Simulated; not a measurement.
# AgO (001): surface energy and levels, part 3 of 4

This session takes AgO and sets out to find the bulk's equilibrium cell, then cut the (001) surface, relax it and get its surface energy and levels.

DFT PBE, scalar-relativistic, plane waves, PAW. The steps go on from the part before.

**7. Single point on the unrelaxed (001) slab**

The cell repeats along c, and a dipole correction in the vacuum removes the field between the copies.

The input, input.yaml:

```yaml
crystal:
  lattice:
    - [3.723434184, 0.0, 0.0]
    - [0.0, 5.761976477, 0.0]
    - [0.0, 0.0, 28.0409545856]
  atoms:
    - { symbol: O, position: [0.3155274662, 0.4859262206, 0.2674659301] }
    - { symbol: Ag, position: [0.0, 0.7174837452, 0.3090591811] }
    - { symbol: Ag, position: [0.5, 0.2174837452, 0.3090591811] }
    - { symbol: O, position: [0.6844725338, 0.9490412699, 0.3506524322] }
    - { symbol: O, position: [0.1844725338, 0.3446680932, 0.3629363396] }
    - { symbol: Ag, position: [0.5, 0.5762256178, 0.4045295906] }
    - { symbol: Ag, position: [0.0, 0.0762256178, 0.4045295906] }
    - { symbol: O, position: [0.8155274662, 0.8077831425, 0.4461228416] }
    - { symbol: O, position: [0.3155274662, 0.2034099658, 0.458406749] }
    - { symbol: Ag, position: [0.0, 0.4349674904, 0.5] }
    - { symbol: Ag, position: [0.5, 0.9349674904, 0.5] }
    - { symbol: O, position: [0.6844725338, 0.6665250151, 0.541593251] }
    - { symbol: O, position: [0.1844725338, 0.0621518384, 0.5538771584] }
    - { symbol: Ag, position: [0.5, 0.293709363, 0.5954704094] }
    - { symbol: Ag, position: [0.0, 0.793709363, 0.5954704094] }
    - { symbol: O, position: [0.8155274662, 0.5252668877, 0.6370636604] }
    - { symbol: O, position: [0.3155274662, 0.920893711, 0.6493475678] }
    - { symbol: Ag, position: [0.0, 0.1524512356, 0.6909408189] }
    - { symbol: Ag, position: [0.5, 0.6524512356, 0.6909408189] }
    - { symbol: O, position: [0.6844725338, 0.3840087603, 0.7325340699] }
basis:
  ecutwfc: 420
kpoints:
  mp_grid: { grid: [9, 6, 1] }
hamiltonian:
  xc: pbe
scf:
  occupations: { method: gaussian, width: 0.05 }
output:
  forces: true
  stress: true
  eigenvalues: true
  write_density: true
  write_potential: true
  elf: true
  volumetric_format: npy
efield:
  axis: 3
  dipole_correction: true
```

Command:

```
$ dft run input.yaml --threads 2 --pin off --max-ram 5120MiB --backend cpu --events-out ev --progress --plain --runs-dir out
```

Output:

```text
Warning: RAYON_NUM_THREADS=2 ignored (pool sized by the plan → 2); use --threads N
[... 9 set-up lines as earlier in the session ...]
Crystal: 20 atoms, lattice volume = 601.600 Å³
Basis set: ecut = 420 eV, 11795 PW (Γ), exchange–correlation on 50×80×384 points (8 copies of the dense FFT grid, shifted against one another)
Bands: 150, of which v1, the nominal top of the filled ones, is band 125 counted from 1 (124 counted from 0)
Symmetry: 1 space group operations
k-points: 28 of 54 (time reversal used)
[... 8 set-up lines as earlier in the session ...]
SCF iter   1: F=—  HF=-81553.217410 eV  |F-HF|=—  |Δ(HF+E_count)|=         —  Δρ=1.18e-2  dr2=8.79e-1  ethr=1.77e-3  p=0.000 e·Å  D=6.44e-12 V/Å  ΔV_dip=-0.00 eV  dr2_dipole=2.11e-8  V_vac-E_F(+/−)=6.59/6.59 eV  ⟨swp⟩=6.1  Hψ=15995  notcnv=0  defer=262
efield: sawtooth ramp at fractional position 0.9500 (placed from the atoms, in the widest stretch of the axis that holds none; the zero of the levels goes with the place), width 0.1000; the density the first Hamiltonian is built on has a dipole p = 0.000 e·Å; the dipole correction subtracts the counter field D = 6.44e-12 V/Å, which shifts the + side's vacuum level by -0.00 eV against the − side's; the planar-averaged density in the ramp window peaks in size at 9.1e-6 e/Å³
preconditioner: auto → LDOS  [metal: Δε(μ)=0.008 eV  Ē_g=9.938 eV  σ=0.050 eV  W_gap=0.09  n_scr=146 (ndim 8)  ℏωp=19.7 eV  f_vac=0.497  D(μ)=10.17/eV (n_scr^D=50)  β→1.0]
SCF iter   2: F=—  HF=-81553.145962 eV  |F-HF|=—  |Δ(HF+E_count)|=   7.14e-2  Δρ=4.48e-3  dr2=1.14e-1  ethr=3.52e-4  p=0.000 e·Å  D=1.36e-5 V/Å  ΔV_dip=-0.00 eV  dr2_dipole=2.32e-6  V_vac-E_F(+/−)=6.70/6.70 eV  ⟨swp⟩=2.0  Hψ=5006  notcnv=0  defer=527
SCF iter   3: F=—  HF=-81553.146445 eV  |F-HF|=—  |Δ(HF+E_count)|=   4.83e-4  Δρ=1.90e-3  dr2=3.10e-2  ethr=4.55e-5  p=0.000 e·Å  D=6.74e-6 V/Å  ΔV_dip=-0.00 eV  dr2_dipole=3.99e-7  V_vac-E_F(+/−)=6.72/6.72 eV  ⟨swp⟩=2.1  Hψ=5871  notcnv=0  defer=527
SCF iter   4: F=—  HF=-81553.147495 eV  |F-HF|=—  |Δ(HF+E_count)|=   1.05e-3  Δρ=9.72e-4  dr2=6.48e-3  ethr=1.24e-5  p=0.000 e·Å  D=3.72e-6 V/Å  ΔV_dip=-0.00 eV  dr2_dipole=3.85e-10  V_vac-E_F(+/−)=6.73/6.73 eV  ⟨swp⟩=1.7  Hψ=5934  notcnv=0  defer=527
SCF iter   5: F=—  HF=-81553.147279 eV  |F-HF|=—  |Δ(HF+E_count)|=   2.16e-4  Δρ=3.56e-4  dr2=9.93e-4  ethr=2.59e-6  p=0.000 e·Å  D=1.69e-6 V/Å  ΔV_dip=-0.00 eV  dr2_dipole=2.36e-8  V_vac-E_F(+/−)=6.73/6.73 eV  ⟨swp⟩=1.0  Hψ=3673  notcnv=0  defer=527
SCF iter   6: F=—  HF=-81553.147318 eV  |F-HF|=—  |Δ(HF+E_count)|=   3.90e-5  Δρ=1.65e-4  dr2=2.17e-4  ethr=3.97e-7  p=0.000 e·Å  D=8.90e-8 V/Å  ΔV_dip=-0.00 eV  dr2_dipole=1.66e-9  V_vac-E_F(+/−)=6.74/6.74 eV  ⟨swp⟩=1.3  Hψ=3958  notcnv=0  defer=527
SCF iter   7: F=—  HF=-81553.147309 eV  |F-HF|=—  |Δ(HF+E_count)|=   8.92e-6  Δρ=8.59e-5  dr2=5.68e-5  ethr=8.69e-8  p=-0.000 e·Å  D=-4.81e-7 V/Å  ΔV_dip=0.00 eV  dr2_dipole=2.46e-14  V_vac-E_F(+/−)=6.74/6.74 eV  ⟨swp⟩=2.1  Hψ=5810  notcnv=0  defer=527
SCF iter   8: F=—  HF=-81553.147106 eV  |F-HF|=—  |Δ(HF+E_count)|=   2.03e-4  Δρ=4.96e-5  dr2=2.22e-5  ethr=2.27e-8  p=-0.000 e·Å  D=-5.01e-7 V/Å  ΔV_dip=0.00 eV  dr2_dipole=3.37e-10  V_vac-E_F(+/−)=6.74/6.74 eV  ⟨swp⟩=2.1  Hψ=5237  notcnv=0  defer=527
SCF iter   9: F=—  HF=-81553.147109 eV  |F-HF|=—  |Δ(HF+E_count)|=   2.94e-6  Δρ=2.96e-5  dr2=8.41e-6  ethr=8.87e-9  p=-0.000 e·Å  D=-2.98e-7 V/Å  ΔV_dip=0.00 eV  dr2_dipole=7.39e-13  V_vac-E_F(+/−)=6.74/6.74 eV  ⟨swp⟩=2.0  Hψ=4188  notcnv=0  defer=527
SCF iter  10: F=—  HF=-81553.147112 eV  |F-HF|=—  |Δ(HF+E_count)|=   3.09e-6  Δρ=1.29e-5  dr2=1.64e-6  ethr=3.36e-9  p=0.000 e·Å  D=4.69e-8 V/Å  ΔV_dip=-0.00 eV  dr2_dipole=1.68e-10  V_vac-E_F(+/−)=6.74/6.74 eV  ⟨swp⟩=2.0  Hψ=4001  notcnv=0  defer=527
SCF iter  11: F=—  HF=-81553.147113 eV  |F-HF|=—  |Δ(HF+E_count)|=   1.58e-6  Δρ=3.42e-6  dr2=1.08e-7  ethr=6.55e-10  p=0.000 e·Å  D=1.21e-7 V/Å  ΔV_dip=-0.00 eV  dr2_dipole=1.79e-11  V_vac-E_F(+/−)=6.74/6.74 eV  ⟨swp⟩=2.2  Hψ=5243  notcnv=0  defer=527
SCF iter  12: F=-81553.147114 eV  HF=-81553.147114 eV  |F-HF|=3.51e-8  |Δ(HF+E_count)|=   3.03e-7  Δρ=1.11e-6  dr2=8.98e-9  ethr=4.00e-11  p=0.000 e·Å  D=6.44e-8 V/Å  ΔV_dip=-0.00 eV  dr2_dipole=1.02e-11  V_vac-E_F(+/−)=6.74/6.74 eV  ⟨swp⟩=17.4  Hψ=31516  notcnv=0
SCF 1 converged in 12 iterations: F = -81553.147114 eV  dr2 = 8.98e-9
WARN: The output density's exchange-correlation potential varies sharply where the density is thin. Do not read a vacuum level from v_tot or v_xc, or from such a field of the output density. On a cell that repeats whose density bears no net charge and no dipole along the vacuum's axis use v_es (v_loc + v_h of the components); under efield.dipole_correction with no amplitude use v_es + v_field, which holds any external_charges[].barrier, or the levels of the report's work_function block, which leave it out; under a non-zero efield.amplitude the vacuum is tilted and has no level; on a cell that repeats and bears such a dipole with no correction it is tilted too, and efield.dipole_correction with no amplitude gives each side of its ramp a level where efield: is served; in a cell that repeats whose density bears a net charge (total_charge, or a fill off its count) it is curved and has none; of a slab under crystal.periodic whose density bears no net charge use v_es, which has a level on each side, short of where the two are joined; of another it falls or rises all the way out and has none; of a slab beside external_charges read slab_vacuum_level instead, which it has where they leave it neutral. The grid or the basis barely resolves most such structure, and the values can differ between equally converged runs; as a rule a tighter scf.convergence.dr2_threshold does not remove it. Where the density itself ripples (under the LDA too) a higher basis.ecutwfc lessens it. The files hold the spikes' plane waves up to the density's cutoff. Files: v_tot_of_output_density and the like, and their columns of v_z.tsv (output.write_potential); v_xc_of_output_density and the like, and their columns of v_comp_z.tsv (output.write_potential_components). Measured: with its Gaussian average of σ = 0.25 Å subtracted twice, the exchange-correlation potential is over 0.1 eV at 5 of the grid points where the equally averaged density (valence and model cores) is under 1e-3 e/Å³, and 0.121 eV at the most among them, at an averaged density of 3.4e-8 e/Å³. The input density's (outcome.potential() and, of a run that writes arrays, v_tot and v_xc) is over 0.1 eV, so measured, at 17 points of its own thin density, 0.113 eV at the most. See output.write_potential in the manual, Limitations
SCF converged after 12 iterations
Free energy (F): -81553.147114 eV
Harris-Foulkes:  -81553.147114 eV  (|F-HF|=3.51e-8)
Internal energy: -81553.126588 eV  (E = F + TS)
E sigma→0 (E₀):  -81553.136851 eV
Entropy (-TS):   -0.020525 eV (-1.026 meV/atom)
Fermi energy:    1.535013 eV
Dipole field:    D = 0.000003 V/Å  (p = 0.000008 e·Å, saw-weighted, corrected)
Work function:   Φ+ = 6.7387 eV   Φ− = 6.7389 eV
Levels:          The Fermi level and band energies are counted from a zero that moves with the ramp; work functions are not
--- Per-component energies (eV) ---
  E_band       = -5538.885389
  E_kinetic    = 6966.174090
  E_local      = -369898.556617  (includes V_loc(G=0)·N_el)
  E_nonlocal   = 1291.713531
  E_hartree    = 181904.165940
  E_xc         = -2561.884139
  E_vxc        = -3256.797857  (∫ρ·V_xc dr)
  E_paw        = -40586.783480  (= ΣΔE_a)
  E_vpaw       = -4449.803642  (= ΣTr[D̂ρ^β])
  E_aug_tail   = 0.026545  (compensation charges beyond the density's cutoff)
  E_efield     = 0.000000  (sawtooth field / dipole correction)
  E_vefield    = 0.000000  (∫n·V_field dr)
  E_ewald      = 141332.017543
  E_smearing   = -0.020525  (= −TS)
  E_closure    = 0.000000  (closes the sum)
  Σ components = -81553.147114   (vs F -81553.147114, Δ=0.00e0)
--- Forces (eV/Å), atoms counted from 1 ---
  atom   1  O      0.00526733    -0.19160422     1.19141685
  atom   2  Ag     0.10719216    -0.49078489    -0.45253434
  atom   3  Ag     0.11758201     0.75196160    -1.05375574
  atom   4  O      0.22161517    -0.21991778    -0.27718828
  atom   5  O     -0.42890027     0.17935305     0.60086329
  atom   6  Ag    -0.02836535     0.00238647    -0.02828962
  atom   7  Ag    -0.03030409    -0.03114091    -0.06021412
  atom   8  O      0.01000237    -0.06159968     0.04896800
  atom   9  O      0.01736431     0.06013127     0.01785356
  atom  10  Ag     0.00000092     0.00000235    -0.00000041
  atom  11  Ag    -0.00000305    -0.00000539    -0.00000163
  atom  12  O     -0.01736164    -0.06012951    -0.01785338
  atom  13  O     -0.01000131     0.06160523    -0.04896942
  atom  14  Ag     0.02836385    -0.00238489     0.02829113
  atom  15  Ag     0.03030851     0.03113367     0.06021521
  atom  16  O      0.42889974    -0.17935476    -0.60086068
  atom  17  O     -0.22161376     0.21992111     0.27719027
  atom  18  Ag    -0.10719273     0.49078537     0.45253352
  atom  19  Ag    -0.11758257    -0.75196220     1.05375197
  atom  20  O     -0.00526761     0.19160429    -1.19141526
  max |Σ_I F_I| component: 3.99e-6 eV/Å
--- Stress (GPa, compression-positive) ---
       -0.892201       0.357339      -0.210793
        0.357339      -1.563479       0.097264
       -0.210793       0.097264      -0.378687
  P = ⅓ Tr σ = -0.9448 GPa (-9.448 kbar)
--- Band table (eV; the first three rows and the last of 28) ---
  k-point 0: bands = ["-90.4716", "-90.4526", "-90.4525", "-90.0235", "-90.0235", "-88.9248", "-88.9248", "-88.9159", "-88.9159", "-88.8574", "-54.0968", "-54.0893", "-54.0743", "-54.0736", "-54.0612", "-54.0596", "-53.6802", "-53.6802", "-53.5673", "-53.5612", "-53.5608", "-53.5399", "-53.5399", "-53.2405", "-53.2405", "-52.5163", "-52.5163", "-52.5137", "-52.5137", "-52.4421", "-52.4034", "-52.4033", "-52.3629", "-52.3629", "-52.3496", "-52.3491", "-52.3257", "-52.3243", "-52.3243", "-52.2998", "-16.6598", "-16.4687", "-16.1868", "-16.0305", "-16.0074", "-15.9542", "-15.9106", "-15.8932", "-14.6167", "-14.6164", "-5.0091", "-4.9441", "-4.7973", "-4.7140", "-4.5468", "-4.3614", "-4.2533", "-4.2426", "-4.1377", "-4.0959", "-3.7842", "-3.6477", "-3.3608", "-3.2702", "-2.9138", "-2.8707", "-2.8196", "-2.7795", "-2.7103", "-2.6480", "-2.5902", "-2.5530", "-2.4752", "-2.4667", "-2.3502", "-2.3410", "-2.2160", "-2.1592", "-1.8775", "-1.8458", "-1.8194", "-1.7814", "-1.7121", "-1.6724", "-1.5833", "-1.5658", "-1.4867", "-1.4439", "-1.3543", "-1.3354", "-1.2687", "-1.2244", "-1.2095", "-1.1913", "-1.1524", "-1.0605", "-1.0473", "-1.0421", "-0.9438", "-0.9173", "-0.8838", "-0.7755", "-0.7624", "-0.7178", "-0.6930", "-0.5474", "-0.4387", "-0.4058", "-0.3906", "-0.2686", "-0.2368", "-0.1024", "-0.0494", "0.0625", "0.0839", "0.1342", "0.2736", "0.3614", "0.8017", "0.8704", "1.1088", "1.1874", "1.3084", "1.4819", "1.5020", "1.8477", "1.9041", "2.3149", "2.4049", "2.8291", "3.3341", "3.6998", "4.3212", "5.0572", "5.7828", "5.9997", "6.2990", "6.7157", "7.4952", "7.9960", "8.2733", "8.3278", "8.4510", "8.6054", "9.0035", "9.2869", "9.3796", "9.4912", "9.6556", "10.2582"]
  k-point 1: bands = ["-90.4716", "-90.4526", "-90.4525", "-90.0235", "-90.0235", "-88.9248", "-88.9248", "-88.9159", "-88.9159", "-88.8574", "-54.0968", "-54.0893", "-54.0743", "-54.0736", "-54.0612", "-54.0596", "-53.6802", "-53.6802", "-53.5673", "-53.5612", "-53.5608", "-53.5399", "-53.5399", "-53.2405", "-53.2405", "-52.5163", "-52.5163", "-52.5137", "-52.5137", "-52.4421", "-52.4034", "-52.4033", "-52.3630", "-52.3629", "-52.3496", "-52.3491", "-52.3257", "-52.3243", "-52.3243", "-52.2998", "-16.6326", "-16.4497", "-16.1822", "-16.0441", "-16.0122", "-15.9647", "-15.9215", "-15.9034", "-14.6225", "-14.6222", "-4.9849", "-4.8969", "-4.7827", "-4.6560", "-4.5292", "-4.2926", "-4.2094", "-4.1762", "-4.1012", "-4.0434", "-3.7699", "-3.6293", "-3.3955", "-3.2934", "-3.0293", "-2.9006", "-2.8536", "-2.8119", "-2.7349", "-2.6796", "-2.5923", "-2.5248", "-2.4382", "-2.4304", "-2.4041", "-2.3060", "-2.2670", "-2.1510", "-1.9547", "-1.9236", "-1.8636", "-1.8329", "-1.7738", "-1.7569", "-1.7157", "-1.6508", "-1.5960", "-1.5313", "-1.4822", "-1.3895", "-1.2999", "-1.2671", "-1.2194", "-1.1377", "-1.1006", "-1.0492", "-1.0315", "-0.9859", "-0.9297", "-0.8948", "-0.8582", "-0.7985", "-0.7545", "-0.6806", "-0.6479", "-0.5543", "-0.3996", "-0.3472", "-0.2758", "-0.1878", "-0.0940", "-0.0383", "0.0434", "0.0812", "0.1346", "0.1923", "0.2292", "0.3830", "0.8057", "0.8504", "1.0272", "1.1258", "1.3007", "1.4312", "1.4923", "1.6864", "1.8014", "2.2387", "2.3881", "2.8283", "3.5239", "3.8978", "4.5000", "5.2266", "5.9157", "6.0692", "6.4366", "6.6438", "7.1789", "7.7353", "8.1111", "8.2749", "8.4725", "8.9684", "9.2289", "9.3325", "9.4402", "9.8489", "10.0126", "10.1828"]
  k-point 2: bands = ["-90.4716", "-90.4526", "-90.4525", "-90.0235", "-90.0235", "-88.9248", "-88.9248", "-88.9159", "-88.9159", "-88.8574", "-54.0968", "-54.0893", "-54.0743", "-54.0736", "-54.0612", "-54.0596", "-53.6802", "-53.6802", "-53.5673", "-53.5612", "-53.5608", "-53.5399", "-53.5399", "-53.2405", "-53.2405", "-52.5163", "-52.5163", "-52.5137", "-52.5137", "-52.4422", "-52.4034", "-52.4033", "-52.3630", "-52.3629", "-52.3496", "-52.3491", "-52.3257", "-52.3243", "-52.3243", "-52.2998", "-16.5654", "-16.4082", "-16.1943", "-16.0622", "-16.0330", "-15.9840", "-15.9358", "-15.9257", "-14.6340", "-14.6339", "-4.9604", "-4.8067", "-4.7389", "-4.5233", "-4.3942", "-4.1452", "-4.1240", "-4.0704", "-3.9931", "-3.8947", "-3.7479", "-3.6708", "-3.4287", "-3.3427", "-3.2756", "-3.0142", "-2.9859", "-2.8541", "-2.7678", "-2.6681", "-2.5913", "-2.5675", "-2.5075", "-2.3885", "-2.3524", "-2.2637", "-2.2466", "-2.2370", "-2.1491", "-2.0825", "-2.0088", "-1.9460", "-1.9163", "-1.8997", "-1.8112", "-1.7680", "-1.7193", "-1.6660", "-1.5744", "-1.4989", "-1.4122", "-1.2664", "-1.1655", "-1.0868", "-1.0683", "-1.0372", "-1.0302", "-0.9843", "-0.9236", "-0.8998", "-0.8544", "-0.8135", "-0.7388", "-0.6118", "-0.5398", "-0.4571", "-0.3752", "-0.2903", "-0.1894", "-0.0759", "0.0003", "0.1063", "0.1943", "0.2300", "0.2975", "0.3567", "0.3693", "0.5026", "0.6774", "0.8053", "0.8665", "0.9987", "1.1217", "1.4078", "1.4520", "1.5119", "1.6017", "2.0107", "2.2920", "2.7957", "4.0959", "4.4287", "4.9527", "5.5210", "5.7891", "6.1460", "6.1562", "6.7538", "6.9402", "7.5399", "7.8519", "8.6365", "8.7473", "9.1763", "9.4262", "9.4905", "9.6949", "9.8599", "10.0260", "10.3998"]
  k-point 27: bands = ["-90.4715", "-90.4525", "-90.4525", "-90.0235", "-90.0235", "-88.9247", "-88.9247", "-88.9159", "-88.9159", "-88.8573", "-54.0978", "-54.0883", "-54.0752", "-54.0740", "-54.0609", "-54.0606", "-53.6804", "-53.6804", "-53.5684", "-53.5628", "-53.5628", "-53.5403", "-53.5403", "-53.2420", "-53.2420", "-52.5170", "-52.5170", "-52.5146", "-52.5146", "-52.4430", "-52.4051", "-52.4050", "-52.3621", "-52.3621", "-52.3501", "-52.3497", "-52.3272", "-52.3259", "-52.3259", "-52.3001", "-16.3233", "-16.2797", "-16.2011", "-16.0963", "-16.0932", "-15.9301", "-15.9053", "-15.8894", "-14.5923", "-14.5923", "-4.9525", "-4.9292", "-4.6461", "-4.5121", "-4.3293", "-4.2749", "-4.2385", "-4.0304", "-3.9723", "-3.8963", "-3.8024", "-3.7299", "-3.5815", "-3.5685", "-3.4503", "-3.3464", "-3.2080", "-3.1219", "-3.0000", "-2.8902", "-2.7295", "-2.5630", "-2.4707", "-2.3322", "-2.2557", "-2.1969", "-2.1291", "-2.0765", "-2.0138", "-1.9659", "-1.9501", "-1.8610", "-1.7946", "-1.7255", "-1.7183", "-1.6666", "-1.6063", "-1.5623", "-1.5569", "-1.4785", "-1.3425", "-1.3091", "-1.2871", "-1.2656", "-1.1818", "-1.0899", "-0.9799", "-0.9496", "-0.8763", "-0.8456", "-0.6912", "-0.6130", "-0.5675", "-0.5501", "-0.4057", "-0.3667", "-0.3336", "-0.2941", "-0.1255", "-0.0618", "-0.0065", "0.0793", "0.1407", "0.2204", "0.2456", "0.2930", "0.3437", "0.4306", "0.7546", "0.8231", "0.8869", "0.9776", "1.1047", "1.3436", "1.3463", "1.6801", "1.7963", "2.3566", "2.4237", "2.5995", "5.5884", "5.8187", "6.2541", "6.3522", "6.4214", "6.6475", "6.9140", "7.2845", "7.4845", "7.7538", "7.9614", "8.1345", "9.0402", "9.1227", "9.2917", "9.4925", "9.6822", "9.7057", "9.7873", "10.0013"]
```

It took 4.1 min on 2 threads of Arm Neoverse V1, shared host; peak memory 2.2 GiB.

This gives work function 6.74 eV.

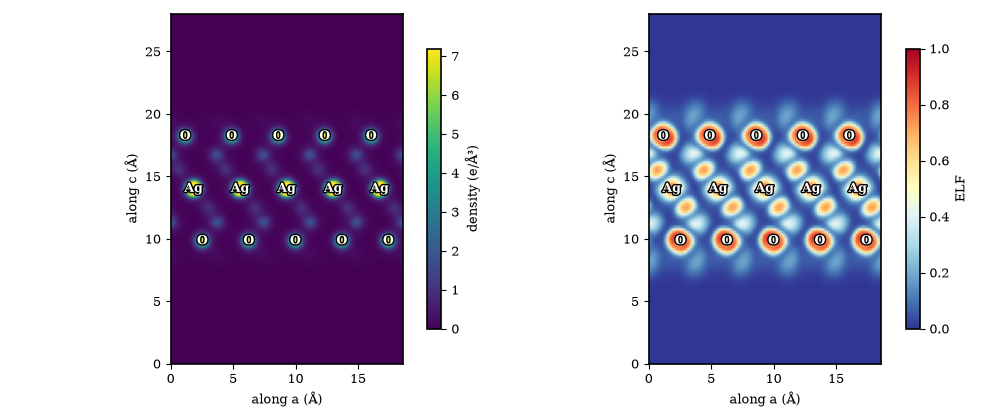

Density (left) and ELF (right) in a lattice plane of the grid's cell (edges 3.72 and 28.04 Å, at 0.935 of the third edge), which holds O and Ag. Only atoms in the plane are labelled; the density scale stops at 7.20 e/Å³. Both are smooth fields of the valence electrons: close to the nuclei they are not physical.

Maxima of ELF outside the ion cores: 0.89 beside O, off the lines to its neighbours, 0.6 Å from O; 0.88 in the shell around O, 0.6 Å from O.

[end of part 3 of 4]
